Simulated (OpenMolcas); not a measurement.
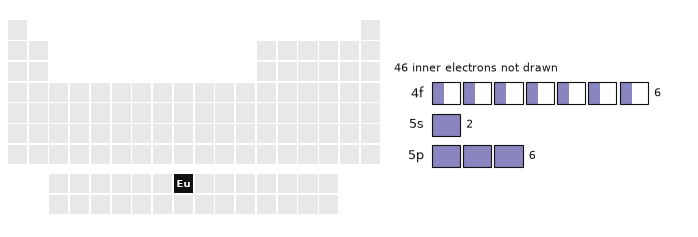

Left, the place of europium in the periodic table; right, the outer shells of the leading configuration of the lowest level: a box for each of the 2l + 1 orbitals, shaded by the share of the shell that is filled, with the electron count at the right.

**Eu³⁺: multiconfigurational calculation (part 1 of 2)**

- system: Eu³⁺, among 8 point charges of −2 e at 2.7 Å, cube (Oh), whose field is part of the energies.
- method: state-averaged CASSCF, active space 6 electrons in the shell 4f, basis ANO-RCC-VTZP, DKH2 scalar Hamiltonian, spin-orbit coupling by RASSI with atomic mean-field integrals (OpenMolcas)

## Input file
```
&GATEWAY
Coord
1

Eu 0.0 0.0 0.0
Basis=ANO-RCC-VTZP
Group=XYZ
NoMove
AngMom=0.0 0.0 0.0
AMFI
XField
4 Angstrom 0
1.558846 1.558846 1.558846 -2.000000
1.558846 1.558846 -1.558846 -2.000000
1.558846 -1.558846 1.558846 -2.000000
1.558846 -1.558846 -1.558846 -2.000000
&SEWARD
&RASSCF
FileOrb=start.orb
Symmetry=1
Spin=7
nActEl=6 0 0
Inactive=15 12
Ras2=0 7
CIRoot=7 7 1
SDav=7
CIMx=300
Iter=120 100
PrWF=0.3
OrbListing=Nothing
MaxOrb=0
>>> COPY $Project.JobIph JOB001
&RASSCF
FileOrb=start.orb
Symmetry=1
Spin=5
nActEl=6 0 0
Inactive=15 12
Ras2=0 7
CIRoot=140 140 1
SDav=140
CIMx=300
Iter=120 100
PrWF=0.3
OrbListing=Nothing
MaxOrb=0
CIOnly
>>> COPY $Project.JobIph JOB002
&RASSCF
FileOrb=start.orb
Symmetry=1
Spin=3
nActEl=6 0 0
Inactive=15 12
Ras2=0 7
CIRoot=162 162 1
SDav=588
CIMx=300
Iter=120 100
PrWF=0.3
OrbListing=Nothing
MaxOrb=0
CIOnly
>>> COPY $Project.JobIph JOB003
&RASSI
NrOfJobIphs=2 7 77
1 2 3 4 5 6 7
1 2 3 4 5 6 7 8 9 10 11 12 13 14 15 16 17 18 19 20 21 22 23 24 25 26 27
28 29 30 31 32 33 34 35 36 37 38 39 40 41 42 43 44 45 46 47 48 49 50 51
52 53 54 55 56 57 58 59 60 61 62 63 64 65 66 67 68 69 70 71 72 73 74 75
76 77
IphNames
JOB001
JOB002
EJob
SpinOrbit
DIPRint=1.0
SOCoupling=1000.0
Subsets=2
Property=9
'ANGMOM' 1 'ANGMOM' 2 'ANGMOM' 3 'MLTPL  1' 1 'MLTPL  1' 2 'MLTPL  1' 3
'AMFI' 1 'AMFI' 2 'AMFI' 3
SOProperty=3
'ANGMOM' 1 'ANGMOM' 2 'ANGMOM' 3
```

The file start.orb holds starting orbitals from an earlier step. A driver script formed the levels outside the program, from RASSI's spin-orbit matrix and the active-space energies, averaged over the components of each term or state.

Run as:
```bash
OMP_NUM_THREADS=1 MOLCAS_MEM=2252 MOLCAS_PROJECT=a pymolcas a.inp > a.log  # once for each step of the input, in one work folder
```

## Output (extracts)
```
--- SEWARD ---
Basis set label: EU.ANO-RCC...8S7P5D3F2G1H.

      Electronic valence basis set:
      ------------------
      Associated Effective Charge  63.000000 au
      Associated Actual Charge     63.000000 au
      Nuclear Model: Point charge

      Shell  nPrim  nBasis  Cartesian Spherical Contaminant
         s      25       8        X
         p      22       7        X
         d      15       5                 X
         f      11       3                 X
         g       4       2                 X
         h       2       1                 X
                  Relativistic Douglas-Kroll-Hess integrals:
                    - DKH order of Hamiltonian: 2
                    - DKH order of Properties : 0
                  Atomic mean-field integrals
--- RASSCF ---
Wave function specifications:
      -----------------------------

      Number of closed shell electrons          54
      Number of electrons in active shells       6
      Max number of holes in RAS1 space          0
      Max nr of electrons in RAS3 space          0
      Number of inactive orbitals               27
      Number of active orbitals                  7
      Number of secondary orbitals              70
      Spin quantum number                      3.0
      State symmetry                             1
Orbital specifications:
      -----------------------

      Symmetry species                           1   2
                                                ag  au
      Frozen orbitals                            0   0
      Inactive orbitals                         15  12
      Active orbitals                            0   7
      RAS1 orbitals                              0   0
      RAS2 orbitals                              0   7
      RAS3 orbitals                              0   0
      Secondary orbitals                        36  34
      Deleted orbitals                           0   0
      Number of basis functions                 51  53
      Number of CSFs                             7
      Number of root(s) required                 7
      Iter CI   SX   CI       RASSCF       Energy    max ROT     max BLB   max BLB  Level Ln srch  Step   QN
          iter iter root      energy       change     param      element    value   shift minimum  type update
 Nr of preliminary CI iterations:   1
      Total energies have been shifted. Add               -10000.00 au
        1   1   12    0  -842.77560696    0.00E+00   8.62E-02   10  23 2 -2.98E-01*  0.00   0.00    SX    NO
        2   1   14    0  -842.87105858   -9.55E-02* -7.36E-02   15  18 1  1.78E-01*  0.31   0.00    SX    NO
        3   1   14    0  -842.90492879   -3.39E-02*  6.08E-02    8  24 2  1.30E-01*  0.00   0.00    SX    NO
        4   1   14    0  -842.91304936   -8.12E-03*  5.54E-02   15  18 1  1.10E-01*  0.25   0.00    SX    NO
        5   1   14    0  -842.92353739   -1.05E-02*  2.16E-02   15  18 1 -8.68E-02*  0.01   0.56    LS   YES
        6   1   12    0  -842.94218123   -1.86E-02*  3.23E-03    9  25 2  1.23E-02*  0.10   1.13    QN   YES
        7   1   10    0  -842.94244378   -2.63E-04*  3.16E-03   16  22 2 -9.03E-04*  0.11   0.98    QN   YES
        8   1   11    0  -842.94244212    1.65E-06* -2.55E-03   16  22 2  9.84E-04*  0.11   0.47    SX   YES
        9   1   10    0  -842.94244808   -5.96E-06* -9.07E-04   16  22 2 -5.43E-04*  0.11   0.66    QN   YES
       10   1    7    0  -842.94245037   -2.29E-06* -3.44E-06   16  39 2 -4.45E-06   0.11   1.00    QN   YES
       11   1    5    0  -842.94245037   -1.09E-10   8.12E-07   18  41 2  1.37E-06   0.11   0.85    QN   YES
      Convergence after 11 iterations
       12   1    5    0  -842.94245037    3.64E-12   8.12E-07   12  32 2 -1.94E-07   0.11   0.85    QN   YES
      Natural orbitals and occupation numbers for root  1
      sym 2:   1.000000  -0.000000   1.000000   1.000000   1.000000   1.000000   1.000000
      Natural orbitals and occupation numbers for root  2
      sym 2:   1.000000   1.000000   1.000000   1.000000   1.000000   0.000000   1.000000
      Natural orbitals and occupation numbers for root  3
      sym 2:   0.000000   1.000000   1.000000   1.000000   1.000000   1.000000   1.000000
::    RASSCF root number  1 Total energy: -10842.94382537
::    RASSCF root number  2 Total energy: -10842.94248664
::    RASSCF root number  3 Total energy: -10842.94248664
::    RASSCF root number  4 Total energy: -10842.94248664
::    RASSCF root number  5 Total energy: -10842.94195577
::    RASSCF root number  6 Total energy: -10842.94195577
::    RASSCF root number  7 Total energy: -10842.94195577
--- RASSCF ---
Wave function specifications:
      -----------------------------

      Number of closed shell electrons          54
      Number of electrons in active shells       6
      Max number of holes in RAS1 space          0
      Max nr of electrons in RAS3 space          0
      Number of inactive orbitals               27
      Number of active orbitals                  7
      Number of secondary orbitals              70
      Spin quantum number                      2.0
      State symmetry                             1
Orbital specifications:
      -----------------------

      Symmetry species                           1   2
                                                ag  au
      Frozen orbitals                            0   0
      Inactive orbitals                         15  12
      Active orbitals                            0   7
      RAS1 orbitals                              0   0
      RAS2 orbitals                              0   7
      RAS3 orbitals                              0   0
      Secondary orbitals                        36  34
      Deleted orbitals                           0   0
      Number of basis functions                 51  53
      Number of CSFs                           140
      Number of root(s) required               140
      Iter CI   SX   CI       RASSCF       Energy    max ROT     max BLB   max BLB  Level Ln srch  Step   QN
          iter iter root      energy       change     param      element    value   shift minimum  type update
 Nr of preliminary CI iterations:   1
        1   1    0    0-10842.71938228    0.00E+00   0.00E+00   16  32 2 -1.78E-02*  0.00   0.00    SX    NO
      Natural orbitals and occupation numbers for root  1
      sym 2:   0.801968   0.807252   0.855464   0.947154   0.948367   0.840915   0.798880
      Natural orbitals and occupation numbers for root  2
      sym 2:   0.801968   0.933218   0.869420   0.888403   0.784921   0.788882   0.933187
      Natural orbitals and occupation numbers for root  3
      sym 2:   0.924153   0.861266   0.782645   0.782390   0.915291   0.914218   0.820037
::    RASSCF root number  1 Total energy: -10842.83214254
::    RASSCF root number  2 Total energy: -10842.83214254
::    RASSCF root number  3 Total energy: -10842.83190903
::    RASSCF root number  4 Total energy: -10842.83190903
::    RASSCF root number  5 Total energy: -10842.83190903
::    RASSCF root number  6 Total energy: -10842.81690136
::    RASSCF root number  7 Total energy: -10842.81688860
::    RASSCF root number  8 Total energy: -10842.81688860
::    RASSCF root number  9 Total energy: -10842.81688860
::    RASSCF root number 10 Total energy: -10842.81688189
::    RASSCF root number 11 Total energy: -10842.81688189
::    RASSCF root number 12 Total energy: -10842.81590804
::    RASSCF root number 13 Total energy: -10842.81590804
::    RASSCF root number 14 Total energy: -10842.81590804
::    RASSCF root number 15 Total energy: -10842.81576342
::    RASSCF root number 16 Total energy: -10842.81576342
::    RASSCF root number 17 Total energy: -10842.81576342
::    RASSCF root number 18 Total energy: -10842.81546101
::    RASSCF root number 19 Total energy: -10842.81546101
::    RASSCF root number 20 Total energy: -10842.81539966
::    RASSCF root number 21 Total energy: -10842.81539966
::    RASSCF root number 22 Total energy: -10842.81539966
::    RASSCF root number 23 Total energy: -10842.81064079
::    RASSCF root number 24 Total energy: -10842.81064079
::    RASSCF root number 25 Total energy: -10842.81064079
::    RASSCF root number 26 Total energy: -10842.81029157
::    RASSCF root number 27 Total energy: -10842.81029157
::    RASSCF root number 28 Total energy: -10842.81008900
::    RASSCF root number 29 Total energy: -10842.81008900
::    RASSCF root number 30 Total energy: -10842.81008900
--- RASSCF ---
Wave function specifications:
      -----------------------------

      Number of closed shell electrons          54
      Number of electrons in active shells       6
      Max number of holes in RAS1 space          0
      Max nr of electrons in RAS3 space          0
      Number of inactive orbitals               27
      Number of active orbitals                  7
      Number of secondary orbitals              70
      Spin quantum number                      1.0
      State symmetry                             1
Orbital specifications:
      -----------------------

      Symmetry species                           1   2
                                                ag  au
      Frozen orbitals                            0   0
      Inactive orbitals                         15  12
      Active orbitals                            0   7
      RAS1 orbitals                              0   0
      RAS2 orbitals                              0   7
      RAS3 orbitals                              0   0
      Secondary orbitals                        36  34
      Deleted orbitals                           0   0
      Number of basis functions                 51  53
      Number of CSFs                           588
      Number of root(s) required               162
      Iter CI   SX   CI       RASSCF       Energy    max ROT     max BLB   max BLB  Level Ln srch  Step   QN
          iter iter root      energy       change     param      element    value   shift minimum  type update
 Nr of preliminary CI iterations:   1
        1   1    0    0-10842.71185743    0.00E+00   0.00E+00   16  32 2 -1.92E-02*  0.00   0.00    SX    NO
      Natural orbitals and occupation numbers for root  1
      sym 2:   0.855190   0.823089   0.871545   0.855731   0.846847   0.873078   0.874520
      Natural orbitals and occupation numbers for root  2
      sym 2:   0.847229   0.822951   0.874826   0.855907   0.871164   0.872854   0.855068
      Natural orbitals and occupation numbers for root  3
      sym 2:   0.874609   0.823053   0.873039   0.846947   0.855924   0.871407   0.855021
::    RASSCF root number  1 Total energy: -10842.73870641
::    RASSCF root number  2 Total energy: -10842.73870641
::    RASSCF root number  3 Total energy: -10842.73870641
::    RASSCF root number  4 Total energy: -10842.73350753
::    RASSCF root number  5 Total energy: -10842.73350753
::    RASSCF root number  6 Total energy: -10842.73350753
::    RASSCF root number  7 Total energy: -10842.73345549
::    RASSCF root number  8 Total energy: -10842.73345549
::    RASSCF root number  9 Total energy: -10842.73343797
::    RASSCF root number 10 Total energy: -10842.73343797
::    RASSCF root number 11 Total energy: -10842.73343797
::    RASSCF root number 12 Total energy: -10842.73342278
::    RASSCF root number 13 Total energy: -10842.73338100
::    RASSCF root number 14 Total energy: -10842.73338100
::    RASSCF root number 15 Total energy: -10842.73338100
::    RASSCF root number 16 Total energy: -10842.73316409
::    RASSCF root number 17 Total energy: -10842.73316409
::    RASSCF root number 18 Total energy: -10842.73316409
::    RASSCF root number 19 Total energy: -10842.73315700
::    RASSCF root number 20 Total energy: -10842.73315700
::    RASSCF root number 21 Total energy: -10842.73295802
::    RASSCF root number 22 Total energy: -10842.73295802
::    RASSCF root number 23 Total energy: -10842.73295802
::    RASSCF root number 24 Total energy: -10842.73295523
::    RASSCF root number 25 Total energy: -10842.73295523
::    RASSCF root number 26 Total energy: -10842.73295523
::    RASSCF root number 27 Total energy: -10842.72924339
::    RASSCF root number 28 Total energy: -10842.72924339
::    RASSCF root number 29 Total energy: -10842.72924339
::    RASSCF root number 30 Total energy: -10842.72919994
--- RASSI ---
SPIN-FREE ENERGIES:
  (Shifted by EMIN (a.u.) =     -10842.9438253676)

 SF State       Relative EMIN(au)   Rel lowest level(eV)    D:o, cm**(-1)      L_eff

     1             0.0000000000        0.0000000000              0.0000         3.0
     2             0.0013387237        0.0364285289            293.8159         3.0
     3             0.0013387237        0.0364285289            293.8159         3.0
     4             0.0013387237        0.0364285289            293.8159         3.0
     5             0.0018695937        0.0508742375            410.3284         3.0
     6             0.0018695937        0.0508742375            410.3284         3.0
     7             0.0018695937        0.0508742375            410.3284         3.0
     8             0.1116828282        3.0390445757          24511.5476         2.0
     9             0.1116828282        3.0390445757          24511.5476         2.0
    10             0.1119163343        3.0453986003          24562.7962         2.0
    11             0.1119163343        3.0453986003          24562.7962         2.0
    12             0.1119163343        3.0453986003          24562.7962         2.0
    13             0.1269240053        3.4537781328          27856.5993         8.0
    14             0.1269367690        3.4541254514          27859.4006         8.0
    15             0.1269367690        3.4541254514          27859.4006         8.0
    16             0.1269367690        3.4541254514          27859.4006         8.0
    17             0.1269434785        3.4543080262          27860.8732         8.0
    18             0.1269434785        3.4543080262          27860.8732         8.0
    19             0.1279173247        3.4808077304          28074.6077         8.0
    20             0.1279173247        3.4808077304          28074.6077         8.0
    21             0.1279173247        3.4808077304          28074.6077         8.0
    22             0.1280619503        3.4847431921          28106.3493         8.0
    23             0.1280619503        3.4847431921          28106.3493         8.0
    24             0.1280619503        3.4847431921          28106.3493         8.0
    25             0.1283643538        3.4929720105          28172.7192         8.0
    26             0.1283643538        3.4929720105          28172.7192         8.0
    27             0.1284257059        3.4946414882          28186.1845         8.0
    28             0.1284257059        3.4946414882          28186.1845         8.0
    29             0.1284257059        3.4946414882          28186.1845         8.0
    30             0.1331845751        3.6241369142          29230.6355         4.0
    31             0.1331845751        3.6241369142          29230.6355         4.0
    32             0.1331845751        3.6241369142          29230.6355         4.0
    33             0.1335337927        3.6336396087          29307.2799         4.0
    34             0.1335337927        3.6336396087          29307.2799         4.0
    35             0.1337363718        3.6391520686          29351.7409         4.0
    36             0.1337363718        3.6391520686          29351.7409         4.0
    37             0.1337363718        3.6391520686          29351.7409         4.0
    38             0.1340321381        3.6472002779          29416.6541         4.0
    39             0.1535245149        4.1776148744          33694.7363         5.0
    40             0.1535245149        4.1776148744          33694.7363         5.0
Eigenvalues of complex Hamiltonian:
   -----------------------------------
  (Shifted by EMIN (a.u.) =     -10842.9438253676)

 SO State       Relative EMIN(au)   Rel lowest level(eV)    D:o, cm**(-1)     J-value
```

(Continued in part 2.) Outcome of the run: converged.

The OpenMolcas run behind this took 58 s of wall time on one thread of Intel Xeon Platinum 8488C (Sapphire Rapids). The host was shared, so the time is rough.
